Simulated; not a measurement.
# Relaxation around Cr on the Ga site in GaP

Cr on the Ga site in GaP, a crystal with space group F4̄3m: charge state +1, in a supercell of 64 atoms whose total spin moment was set to 2 μB. The atoms were relaxed with PBE.

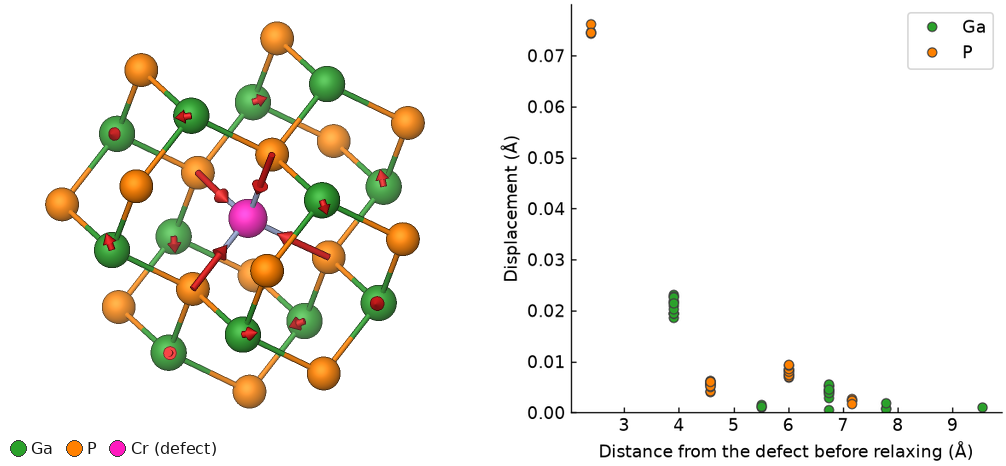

Left: the surroundings of the defect before relaxing, with arrows 20 times as long as the displacements. Right: how far each other atom moves.

The nearest neighbours of the Cr atom are four P. Their distance from it shrinks from 2.38 to 2.31 Å on average. The largest displacement of another atom is 0.08 Å; beyond 5.5 Å, half the shortest distance between a defect and its periodic image, no atom moves by more than 0.01 Å.

Run time: 19 s on 1 × NVIDIA GB200 (shared by up to 2 runs) with 32 threads of Arm Neoverse V2, shared host (relaxation of atoms, PBE, spin-polarised, CrGa31P32, 64 atoms, charge +1, k-mesh 2×2×2, cutoff 420 eV).
